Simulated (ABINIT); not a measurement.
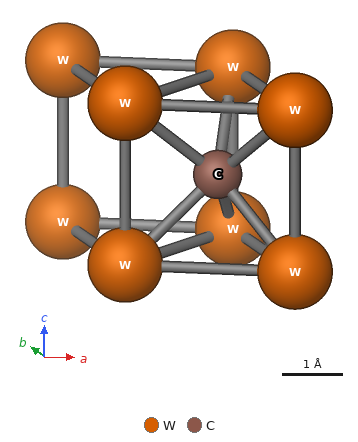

The structure as given in the input (ball-and-stick view of the cell of the calculation, seen slightly off an axis).

# Phonons q calculation of WC (part 1 of 2)

The run: phonons q calculation of WC (P-6m2, 2 atoms in the cell). Method and program: Kohn-Sham DFT of a periodic cell, LDA, PseudoDojo NC SR LDA v0.4.1 standard, no spin polarisation (ABINIT 10.8.3).

The structure derives from an entry of the Crystallography Open Database.

### Input file
```
ndtset 2

pp_dirpath "./"
pseudos "W.upf, C.upf"

acell 3*1.0
rprim
     5.4924889812     0.0000000000     0.0000000000
    -2.7462444906     4.7566349877     0.0000000000
     0.0000000000     0.0000000000     5.3603971251
ntypat 2
znucl 74 6
natom 2
typat 1 2
xred
            0.0            0.0            0.0
            2/3            1/3            1/2

ecut 31.0

ngkpt 8 8 8
nshiftk 1
shiftk 0.0 0.0 0.5

ixc 7

nband 17
occopt 3
tsmear 0.05 eV

nstep 80

prteig 0
prtebands 0
prtwf 0
prtden 0
prtpot 0

kptopt1 1
tolvrs1 1.0e-15
prtwf1 1
tolwfr1 1.0e-14
nbdbuf1 4
nline1 6

rfphon2 1
rfatpol2 1 2
rfdir2 1 1 1
getwfk2 1
kptopt2 3
nqpt2 1
qpt2 1/2 0.0 0.0
tolvrs2 1.0e-8
```

Launched with:
```bash
mpirun --bind-to none -np 4 abinit run.abi > log 2>&1
```

### The program's output
```
.Version 10.8.3 of ABINIT
 DATASET    1 : space group P-6 m 2 (#187); Bravais hP (primitive hexag.)
================================================================================
 Values of the parameters that define the memory need for DATASET  1.
     intxc =       0    ionmov =       0      iscf =       7    lmnmax =       8
     lnmax =       8     mgfft =      30  mpssoang =       4    mqgrid =    3001
     natom =       2  nloc_mem =       1    nspden =       1   nspinor =       1
    nsppol =       1      nsym =      12    n1xccc =    2501    ntypat =       2
    occopt =       3   xclevel =       1
       mpw =        1168          nfft =       27000          nkpt =          40
================================================================================
================================================================================

 DATASET    2 : space group P-6 m 2 (#187); Bravais hP (primitive hexag.)
================================================================================
 Values of the parameters that define the memory need for DATASET  2 (RF).
     intxc =       0      iscf =       7    lmnmax =       8     lnmax =       8
     mgfft =      30  mpssoang =       4    mqgrid =    3001     natom =       2
  nloc_mem =       1    nspden =       1   nspinor =       1    nsppol =       1
      nsym =      12    n1xccc =    2501    ntypat =       2    occopt =       3
   xclevel =       1
      nfft =       27000          nkpt =         512
================================================================================
================================================================================

--------------------------------------------------------------------------------
------------- Echo of variables that govern the present computation ------------
--------------------------------------------------------------------------------
 -outvars: echo values of preprocessed input variables --------
            acell      1.0000000000E+00  1.0000000000E+00  1.0000000000E+00 Bohr
              amu      1.83850000E+02  1.20110000E+01
             ecut      3.10000000E+01 Hartree
           getwfk1          0
           getwfk2          1
              ixc           7
           jdtset        1    2
                       outvar_i_n : Printing only first  50 k-points.
           kptopt1          1
           kptopt2          3
         kptrlatt        8    0    0      0    8    0      0    0    8
          kptrlen      4.28831770E+01
            natom           2
            nband1         17
            nband2         17
           nbdbuf1          4
           nbdbuf2          2
           ndtset           2
            ngfft          30      30      30
             nkpt1         40
             nkpt2        512
            nline1          6
            nline2          4
             nqpt1          0
             nqpt2          1
            nstep          80
             nsym          12
           ntypat           2
                       prtocc : prtvol=0, do not print more k-points.
           occopt           3
        optdriver1          0
        optdriver2          1
           prtden           0
        prtebands           0
           prteig           0
            prtwf1          1
            prtwf2          0
              qpt1     0.00000000E+00  0.00000000E+00  0.00000000E+00
              qpt2     5.00000000E-01  0.00000000E+00  0.00000000E+00
           rfphon1          0
           rfphon2          1
            rprim      5.4924889812E+00  0.0000000000E+00  0.0000000000E+00
                      -2.7462444906E+00  4.7566349877E+00  0.0000000000E+00
                       0.0000000000E+00  0.0000000000E+00  5.3603971251E+00
           shiftk      0.00000000E+00  0.00000000E+00  5.00000000E-01
          spgroup         187
           tolvrs1     1.00000000E-15
           tolvrs2     1.00000000E-08
           tolwfr1     1.00000000E-14
           tolwfr2     0.00000000E+00
           tsmear      1.83746611E-03 Hartree
            typat      1  2
                       outvars : Printing only first  50 k-points.
           xangst      0.0000000000E+00  0.0000000000E+00  0.0000000000E+00
                       1.4532499990E+00  8.3903427812E-01  1.4182999990E+00
            xcart      0.0000000000E+00  0.0000000000E+00  0.0000000000E+00
                       2.7462444906E+00  1.5855449959E+00  2.6801985626E+00
             xred      0.0000000000E+00  0.0000000000E+00  0.0000000000E+00
                       6.6666666667E-01  3.3333333333E-01  5.0000000000E-01
            znucl       74.00000    6.00000

================================================================================

 chkinp: Checking input parameters for consistency, jdtset=   1.

 chkinp: Checking input parameters for consistency, jdtset=   2.

================================================================================
== DATASET  1 ==================================================================

--- !DatasetInfo
iteration_state: {dtset: 1, }
dimensions: {natom: 2, nkpt: 40, mband: 17, nsppol: 1, nspinor: 1, nspden: 1, mpw: 1168, }
cutoff_energies: {ecut:  31.0, pawecutdg:  -1.0, }
electrons: {nelect:   1.80000000E+01, charge:   0.00000000E+00, occopt:   3.00000000E+00, tsmear:   1.83746611E-03, }
meta: {optdriver: 0, ionmov: 0, optcell: 0, iscf: 7, paral_kgb: 0, }
...

 Exchange-correlation functional for the present dataset will be:
  LDA: Perdew-Wang 92 LSD fit to Ceperley-Alder data - ixc=7
  J.P.Perdew and Y.Wang, PRB 45, 13244 (1992)

 Real(R)+Recip(G) space primitive vectors, cartesian coordinates (Bohr,Bohr^-1):
 R(1)=  5.4924890  0.0000000  0.0000000  G(1)=  0.1820668  0.1051163  0.0000000
 R(2)= -2.7462445  4.7566350  0.0000000  G(2)=  0.0000000  0.2102327  0.0000000
 R(3)=  0.0000000  0.0000000  5.3603971  G(3)=  0.0000000  0.0000000  0.1865533
 Unit cell volume ucvol=  1.4004448E+02 bohr^3
 Angles (23,13,12)=  9.00000000E+01  9.00000000E+01  1.20000000E+02 degrees

 getcut: wavevector=  0.0000  0.0000  0.0000  ngfft=  30  30  30
         ecut(hartree)=     31.000   => boxcut(ratio)=   2.18086

--- Pseudopotential description ------------------------------------------------
- pspini: atom type   1  psp file is ./W.upf
  74.00000  14.00000  180309                  znucl, zion, pspdat
12 -1012 3 -1 1380                            pspcod,pspxc,lmax,lloc,mmax
     nproj     2     2     2     2

- pspini: atom type   2  psp file is ./C.upf
   6.00000   4.00000  180309                  znucl, zion, pspdat
12 -1012 1 -1 1234                            pspcod,pspxc,lmax,lloc,mmax
     nproj     2     2     0     0

   2.81287878E+02                                ecore*ucvol(ha*bohr**3)
--------------------------------------------------------------------------------

================================================================================

--- !BeginCycle
iteration_state: {dtset: 1, }
solver: {iscf: 7, nstep: 80, nline: 6, wfoptalg: 0, }
tolerances: {tolwfr: 1.00E-14, tolvrs: 1.00E-15, }
...

     iter   Etot(hartree)      deltaE(h)  residm     vres2
 ETOT  1  -81.816252012256    -8.182E+01 4.775E-02 4.887E+02
 ETOT  2  -81.728968866692     8.728E-02 4.863E-05 8.638E+02
 ETOT  3  -81.974601330817    -2.456E-01 4.212E-03 4.182E-01
 ETOT  4  -81.974737666173    -1.363E-04 5.337E-06 4.746E-02
 ETOT  5  -81.974742633391    -4.967E-06 8.414E-07 1.466E-02
 ETOT  6  -81.974747194165    -4.561E-06 8.593E-08 8.709E-04
 ETOT  7  -81.974747475289    -2.811E-07 1.223E-08 1.474E-05
 ETOT  8  -81.974747479855    -4.566E-09 1.779E-10 2.928E-08
 ETOT  9  -81.974747479861    -6.295E-12 2.677E-13 3.159E-09
 ETOT 10  -81.974747479861     1.990E-13 4.152E-14 4.183E-12
 ETOT 11  -81.974747479861     2.274E-13 8.818E-15 3.279E-13
 ETOT 12  -81.974747479861    -1.847E-13 8.744E-15 1.102E-14
 ETOT 13  -81.974747479861    -4.121E-13 8.716E-15 1.010E-16

 At SCF step   13  max residual=  8.72E-15 < tolwfr=  1.00E-14 AND vres2   =  1.01E-16 < tolvrs=  1.00E-15 =>converged.

 Cartesian components of stress tensor (hartree/bohr^3)
  sigma(1 1)=  3.89101072E-04  sigma(3 2)=  0.00000000E+00
  sigma(2 2)=  3.89101072E-04  sigma(3 1)=  0.00000000E+00
  sigma(3 3)=  4.69127317E-04  sigma(2 1)=  0.00000000E+00

--- !ResultsGS
iteration_state: {dtset: 1, }
comment   : Summary of ground state results
lattice_vectors:
- [  5.4924890,   0.0000000,   0.0000000, ]
- [ -2.7462445,   4.7566350,   0.0000000, ]
- [  0.0000000,   0.0000000,   5.3603971, ]
lattice_lengths: [   5.49249,    5.49249,    5.36040, ]
lattice_angles: [ 90.000,  90.000, 120.000, ] # degrees, (23, 13, 12)
lattice_volume:   1.4004448E+02
convergence: {deltae: -4.121E-13, res2:  1.010E-16, residm:  8.716E-15, diffor: null, }
etotal    :  -8.19747475E+01
entropy   :   0.00000000E+00
fermie    :   6.29695084E-01
cartesian_stress_tensor: # hartree/bohr^3
- [  3.89101072E-04,   0.00000000E+00,   0.00000000E+00, ]
- [  0.00000000E+00,   3.89101072E-04,   0.00000000E+00, ]
- [  0.00000000E+00,   0.00000000E+00,   4.69127317E-04, ]
pressure_GPa:  -1.2233E+01
xred      :
- [  0.0000E+00,   0.0000E+00,   0.0000E+00,  W]
- [  6.6667E-01,   3.3333E-01,   5.0000E-01,  C]
cartesian_forces: # hartree/bohr
- [ -9.80482704E-29,  -5.66081953E-29,  -0.00000000E+00, ]
- [  9.80482704E-29,   5.66081953E-29,  -0.00000000E+00, ]
force_length_stats: {min:   1.13216391E-28, max:   1.13216391E-28, mean:   1.13216391E-28, }
...

 Integrated electronic density in atomic spheres:
 ------------------------------------------------
 Atom  Sphere_radius  Integrated_density
    1        2.00000         10.19660797
    2        2.00000          4.06423362
================================================================================

 ----iterations are completed or convergence reached----

 Mean square residual over all n,k,spin=   91.912E-17; max=  87.160E-16
 reduced coordinates (array xred) for    2 atoms
       0.000000000000      0.000000000000      0.000000000000
       0.666666666667      0.333333333333      0.500000000000
 rms dE/dt=  4.3971E-28; max dE/dt=  0.0000E+00; dE/dt below (all hartree)
    1       0.000000000000      0.000000000000      0.000000000000
    2      -0.000000000000      0.000000000000      0.000000000000

 cartesian coordinates (angstrom) at end:
    1      0.00000000000000     0.00000000000000     0.00000000000000
    2      1.45324999900754     0.83903427812236     1.41829999903425

 cartesian forces (hartree/bohr) at end:
    1     -0.00000000000000    -0.00000000000000    -0.00000000000000
    2      0.00000000000000     0.00000000000000    -0.00000000000000
 frms,max,avg= 6.5365514E-29 9.8048270E-29   0.000E+00  0.000E+00  0.000E+00 h/b

 cartesian forces (eV/Angstrom) at end:
    1     -0.00000000000000    -0.00000000000000    -0.00000000000000
    2      0.00000000000000     0.00000000000000    -0.00000000000000
 frms,max,avg= 3.3612299E-27 5.0418448E-27   0.000E+00  0.000E+00  0.000E+00 e/A
 length scales=  1.000000000000  1.000000000000  1.000000000000 bohr
              =  0.529177210544  0.529177210544  0.529177210544 angstroms
 Fermi (or HOMO) energy (hartree) =   0.62970   Average Vxc (hartree)=  -0.53021
 Eigenvalues (hartree) for nkpt=  40  k points:
 kpt#   1, nband= 17, wtk=  0.00391, kpt=  0.0000  0.0000  0.0625 (reduced coord)
  -2.08731   -0.76480   -0.75947   -0.75947    0.10806    0.47081    0.50967    0.50967
   0.63360    0.73525    0.73525    0.84397    0.84397    0.87195    1.16574    1.24768
   1.24768
      occupation numbers for kpt#   1
   2.00000    2.00000    2.00000    2.00000    2.00000    2.00000    2.00000    2.00000
   0.21348    0.00000    0.00000    0.00000    0.00000    0.00000    0.00000    0.00000
   0.00000
 prteigrs : prtvol=0 or 1, do not print more k-points.

--- !EnergyTerms
iteration_state     : {dtset: 1, }
comment             : Components of total free energy in Hartree
kinetic             :  2.44316779494747E+01
hartree             :  8.76680021036339E+00
xc                  : -1.86338428285455E+01
Ewald energy        : -6.60113243272677E+01
psp_core            :  2.00856102620628E+00
local_psp           : -4.50276061545009E+01
non_local_psp       :  1.24910758331993E+01
internal            : -8.19746582910704E+01
'-kT*entropy'       : -8.91887910360648E-05
total_energy        : -8.19747474798615E+01
total_energy_eV     : -2.23064651609127E+03
band_energy         : -4.39648094092021E+00
...

 Cartesian components of stress tensor (hartree/bohr^3)
  sigma(1 1)=  3.89101072E-04  sigma(3 2)=  0.00000000E+00
  sigma(2 2)=  3.89101072E-04  sigma(3 1)=  0.00000000E+00
  sigma(3 3)=  4.69127317E-04  sigma(2 1)=  0.00000000E+00

-Cartesian components of stress tensor (GPa)         [Pressure= -1.2233E+01 GPa]
- sigma(1 1)=  1.14477488E+01  sigma(3 2)=  0.00000000E+00
- sigma(2 2)=  1.14477488E+01  sigma(3 1)=  0.00000000E+00
- sigma(3 3)=  1.38022022E+01  sigma(2 1)=  0.00000000E+00

================================================================================
== DATASET  2 ==================================================================

--- !DatasetInfo
iteration_state: {dtset: 2, }
dimensions: {natom: 2, nkpt: 512, mband: 17, nsppol: 1, nspinor: 1, nspden: 1, mpw: 1168, }
cutoff_energies: {ecut:  31.0, pawecutdg:  -1.0, }
electrons: {nelect:   1.80000000E+01, charge:   0.00000000E+00, occopt:   3.00000000E+00, tsmear:   1.83746611E-03, }
meta: {optdriver: 1, rfphon: 1, }
...

 mkfilename : getwfk/=0, take file _WFK from output of DATASET   1.

 Exchange-correlation functional for the present dataset will be:
  LDA: Perdew-Wang 92 LSD fit to Ceperley-Alder data - ixc=7
  J.P.Perdew and Y.Wang, PRB 45, 13244 (1992)
```

Hardware: 4 MPI ranks of Intel Xeon 6975P-C (Granite Rapids).
